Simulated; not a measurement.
MoS2: single-point calculation

System: MoS2 (P6₃/mmc, 6 atoms in the cell).
Method: DFT, PBE, dispersion d3bj, plane waves, PAW, no spin polarisation.

The structure derives from an entry of the Crystallography Open Database. Some settings of this run were made unusual or wrong on purpose. Figures and captions count atoms from 1; the log counts them from 0 in places.

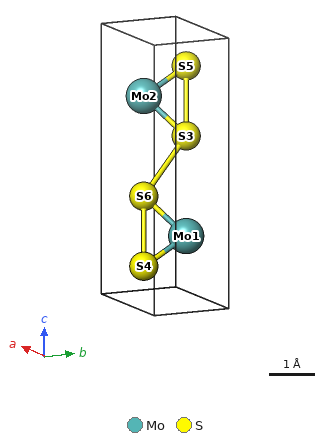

**Figure 1.** The input geometry (ball-and-stick view of the cell of the calculation, seen at an oblique angle; atoms are numbered from 1 in the order of the input). An atom can appear more than once, as a periodic image.

**Input**
```yaml
crystal:
  lattice:
    - [1.7165611, 0.0, 0.0]
    - [-0.85828055, 1.48658552, 0.0]
    - [0.0, 0.0, 6.59009334]
  atoms:
    - { symbol: Mo, position: [0.3333333333, 0.6666666667, 0.25] }
    - { symbol: Mo, position: [0.6666666667, 0.3333333333, 0.75] }
    - { symbol: S, position: [0.3333333333, 0.6666666667, 0.6204905687] }
    - { symbol: S, position: [0.6666666667, 0.3333333333, 0.1204905687] }
    - { symbol: S, position: [0.3333333333, 0.6666666667, 0.8795094313] }
    - { symbol: S, position: [0.6666666667, 0.3333333333, 0.3795094313] }
basis:
  ecutwfc: 420
kpoints:
  mp_grid: { grid: [12, 12, 4] }
hamiltonian:
  xc: pbe
  dispersion: d3bj
scf:
  occupations: { method: gaussian, width: 0.05 }
  max_iter: 60
output:
  forces: true
  eigenvalues: true
  stress: true
```

Hardware: 2 threads of Intel Xeon @ 2.70GHz, 189 GiB of memory available, shared host.

Launched with:
```bash
dft run input.yaml --threads 2 --pin off --max-ram 5120MiB --backend cpu --events-out ev --progress --plain --runs-dir out
```

**What the program printed**
```
Engine: dft, x86_64-unknown-linux-gnu
Pseudopotentials: kind: paw
Pseudopotential: Mo, paw, valence charge 14, recommended cutoff 420 eV (normal), Mo.paw
Pseudopotential: S, paw, valence charge 6, recommended cutoff 420 eV (normal), S.paw
Functional definition: PBE
  parameter kappa = 0.804
  parameter beta = 0.06672455060314922
  exchange = pbe_x(kappa = kappa, mu = beta*pi^2/3)
  correlation = pbe_c(beta = beta)
Crystal: 6 atoms, lattice volume = 16.817 Å³
Basis set: ecut = 420 eV, 317 PW (Γ), exchange–correlation on 24×24×90 points (8 copies of the dense FFT grid, shifted against one another)
Bands: 32, of which v1, the nominal top of the filled ones, is band 26 counted from 1 (25 counted from 0)
Symmetry: 24 space group operations
Space group: P63/mmc (ITA 194), of the structure as read, at distance tolerance 2.6e-5 Å
k-points: 57 of 576
Non-local potential: Mo, projectors of the file, l = 0: 3, l = 1: 2, l = 2: 2, l = 3: 1
Non-local potential: S, projectors of the file, l = 0: 2, l = 1: 2, l = 2: 2
PAW form: soft (Blöchl's): semilocal exchange-correlation on the pseudo side does not see the compensation charge
PAW one-centre angular grid: Mo, 590 points (default); XC on 64 Gauss nodes
PAW one-centre angular grid: S, 110 points (default); XC on 64 Gauss nodes
Initial density: superposition of atomic densities (neutral atoms: chi_scale 0, normalization atom), corrected by the library's trained network
Initial wavefunctions: pseudopotential atomic-orbital guess
Functional: x = pbe(κ = 0.804, μ = 0.2195149727645171), c = pbe(β = 0.06672455060314922)
SCF iter   1: F=—  HF=-16413.058820 eV  |F-HF|=—  |Δ(HF+E_count)|=         —  Δρ=4.51e0  dr2=6.38e3  ethr=1.77e-3  ⟨swp⟩=82.9  Hψ=56671  notcnv=4  defer=93
preconditioner: auto → LDOS  [insulator: Δε(μ)=0.095 eV  Ē_g=33.286 eV  σ=0.050 eV  W_gap=0.64  n_scr=6 (ndim 8)  ℏωp=49.7 eV  f_vac=0.151  D(μ)=2.10/eV (n_scr^D=38)  ε∞_Penn≈3.2  β→1.0]
SCF iter   2: F=—  HF=-15606.641596 eV  |F-HF|=—  |Δ(HF+E_count)|=    8.06e2  Δρ=5.23e0  dr2=9.82e3  ethr=1.77e-3  ⟨swp⟩=37.5  Hψ=54295  notcnv=3  defer=321
SCF iter   3: F=—  HF=-13037.739393 eV  |F-HF|=—  |Δ(HF+E_count)|=    2.57e3  Δρ=1.06e0  dr2=1.15e2  ethr=1.77e-3  ⟨swp⟩=19.6  Hψ=29526  notcnv=0  defer=133
SCF iter   4: F=—  HF=-13003.243566 eV  |F-HF|=—  |Δ(HF+E_count)|=    3.45e1  Δρ=4.22e-1  dr2=3.78e1  ethr=1.77e-3  ⟨swp⟩=13.8  Hψ=26619  notcnv=0  defer=151
automatic band count: the SCF goes on with 38 bands, as 32 were too few: the levels above may hold too much charge
SCF iter   5: F=—  HF=-12995.727349 eV  |F-HF|=—  |Δ(HF+E_count)|=    7.52e0  Δρ=1.68e-1  dr2=9.89e0  ethr=1.77e-3  ⟨swp⟩=5.4  Hψ=6699  notcnv=0  defer=326
SCF iter   6: F=—  HF=-12993.655117 eV  |F-HF|=—  |Δ(HF+E_count)|=    2.07e0  Δρ=5.95e-2  dr2=1.24e0  ethr=1.77e-3  ⟨swp⟩=4.1  Hψ=4376  notcnv=0  defer=310
SCF iter   7: F=—  HF=-12993.350283 eV  |F-HF|=—  |Δ(HF+E_count)|=   3.05e-1  Δρ=1.66e-2  dr2=6.88e-2  ethr=1.77e-3  ⟨swp⟩=3.4  Hψ=3475  notcnv=0  defer=297
SCF iter   8: F=—  HF=-12993.331341 eV  |F-HF|=—  |Δ(HF+E_count)|=   1.89e-2  Δρ=3.92e-3  dr2=4.56e-3  ethr=1.32e-4  ⟨swp⟩=2.7  Hψ=3340  notcnv=0  defer=291
SCF iter   9: F=—  HF=-12993.330239 eV  |F-HF|=—  |Δ(HF+E_count)|=   1.10e-3  Δρ=7.24e-4  dr2=4.73e-5  ethr=8.77e-6  ⟨swp⟩=2.6  Hψ=3217  notcnv=0  defer=291
SCF iter  10: F=—  HF=-12993.330271 eV  |F-HF|=—  |Δ(HF+E_count)|=   3.23e-5  Δρ=1.02e-4  dr2=1.09e-6  ethr=9.10e-8  ⟨swp⟩=2.8  Hψ=3909  notcnv=0  defer=291
SCF iter  11: F=-12993.330270 eV  HF=-12993.330270 eV  |F-HF|=5.47e-8  |Δ(HF+E_count)|=   5.17e-7  Δρ=1.79e-5  dr2=6.24e-8  ethr=1.92e-10  ⟨swp⟩=21.0  Hψ=16927  notcnv=0
SCF 1 converged in 11 iterations: F = -12993.330270 eV  dr2 = 6.24e-8
  greatest PAW one-centre occupation: 1.463 electrons in one spin orbital (limit 2), on the Mo atom at site 1 (counted from 0), in its partial waves of l = 1
```

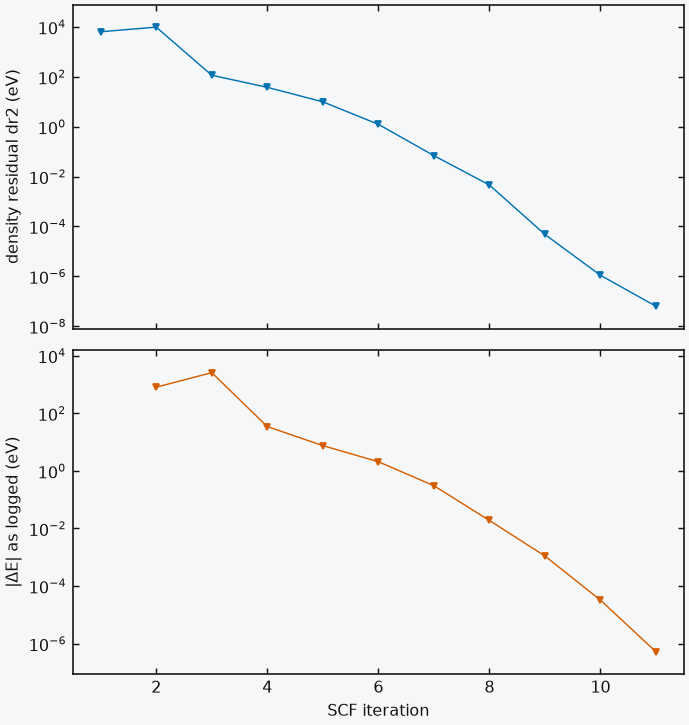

**Figure 2.** Convergence of the self-consistent field: density residual dr2 and size of the energy change against the SCF iteration. The residual falls almost steadily, with no more than small rises.

```
SCF converged after 11 iterations
Free energy (F): -12993.330270 eV
Harris-Foulkes:  -12993.330270 eV  (|F-HF|=5.47e-8)
Internal energy: -12993.328651 eV  (E = F + TS)
E sigma→0 (E₀):  -12993.329461 eV
Entropy (-TS):   -0.001619 eV (-0.270 meV/atom)
Fermi energy:    82.292923 eV
--- Per-component energies (eV) ---
  E_band       = 2539.356795
  E_kinetic    = 2319.717845
  E_local      = -999.488304  (includes V_loc(G=0)·N_el)
  E_nonlocal   = 787.219945
  E_hartree    = 1035.281476
  E_xc         = -934.123521
  E_vxc        = -1040.176571  (∫ρ·V_xc dr)
  E_paw        = -9028.142965  (= ΣΔE_a)
  E_vpaw       = -598.464503  (= ΣTr[D̂ρ^β])
  E_aug_tail   = 0.000157  (compensation charges beyond the density's cutoff)
  E_ewald      = -6156.894677
  E_disp       = -16.898606  (pairwise vdW)
  E_smearing   = -0.001619  (= −TS)
  E_closure    = -0.000000  (closes the sum)
  Σ components = -12993.330270   (vs F -12993.330270, Δ=0.00e0)
--- Forces (eV/Å), atoms counted from 1 ---
  atom   1  Mo     0.00000000    -0.00000000     0.00000000
  atom   2  Mo     0.00000000     0.00000000    -0.00000000
  atom   3  S      0.00000000    -0.00000000  -232.80407588
  atom   4  S      0.00000000    -0.00000000  -232.80407588
  atom   5  S      0.00000000     0.00000000   232.80407588
  atom   6  S      0.00000000     0.00000000   232.80407588
  max |Σ_I F_I| component: 5.68e-14 eV/Å
--- Stress (GPa, compression-positive) ---
     8548.357704       0.000000      -0.000000
        0.000000    8548.357704       0.000000
       -0.000000       0.000000    8890.119315
  P = ⅓ Tr σ = 8662.2782 GPa (86622.782 kbar)
--- Band table (eV; the first three rows and the last of 57) ---
  k-point 0: bands = ["-9.8099", "-9.7848", "17.0990", "17.4922", "38.5393", "39.8175", "39.8175", "39.8308", "39.8308", "44.0542", "46.4930", "56.3139", "56.3139", "56.3162", "56.3162", "56.9090", "64.5413", "68.0065", "68.0065", "68.1171", "68.1171", "69.6694", "71.4200", "72.7257", "80.8060", "81.8030", "81.8030", "81.9267", "81.9463", "82.0805", "82.0805", "83.3532", "90.7306", "90.7306", "90.9402", "90.9402", "99.8221", "99.8221"]
  k-point 1: bands = ["-9.8064", "-9.7885", "17.1552", "17.4328", "38.9967", "39.8194", "39.8194", "39.8289", "39.8289", "42.3101", "48.6870", "55.2139", "56.3143", "56.3143", "56.3158", "56.3158", "65.9546", "68.0232", "68.0232", "68.1007", "68.1007", "69.3517", "71.5165", "72.4318", "81.0154", "81.8353", "81.8353", "81.9344", "81.9540", "82.0348", "82.0348", "82.7785", "90.7840", "90.7840", "90.9344", "90.9345", "99.8350", "99.8350"]
  k-point 2: bands = ["-9.7977", "-9.7977", "17.2919", "17.2919", "39.8241", "39.8241", "39.8241", "39.8241", "40.3121", "40.3121", "51.9922", "51.9922", "56.3150", "56.3150", "56.3150", "56.3150", "68.0617", "68.0617", "68.0617", "68.0617", "68.1178", "68.1178", "71.8615", "71.8615", "81.6778", "81.6778", "81.9246", "81.9246", "81.9246", "81.9246", "81.9846", "81.9846", "90.8822", "90.8822", "90.8822", "90.8822", "100.1837", "100.1837"]
  k-point 56: bands = ["4.6876", "4.6876", "13.9308", "13.9308", "15.2731", "15.2731", "25.1487", "25.1487", "44.0998", "44.0998", "52.2167", "52.2167", "56.6359", "56.6359", "60.3879", "60.3879", "64.0697", "64.0697", "70.1295", "70.1295", "71.0855", "71.0855", "73.8258", "73.8258", "75.2630", "75.2630", "82.7969", "82.7969", "86.9844", "86.9844", "91.8729", "91.8729", "95.1248", "95.1248", "95.5982", "95.5982", "100.7453", "100.7454"]
```

**Outcome**

| quantity | value |
| --- | --- |
| outcome | converged |
| space group (tolerance 0.01 Å) | P6₃/mmc (194) |
| electrons treated | 52 |
| free energy | −12993.3303 eV |
| Fermi energy | 82.293 eV |
| gap on the k-point mesh | none (metallic) |
| pressure | 8662.28 GPa |
| largest force (length of the vector) | 232.804 eV/Å |
| wall time | 4.7 s (CPU time 9 s) |
| peak memory | 0.35 GiB |

**Diagnosis**

The input was spoiled on purpose: a lattice far too small (`crystal.lattice`). The atoms are squeezed together and the pressure is enormous. The run converged all the same; its numbers are those of the faulty input and shouldn't be used.
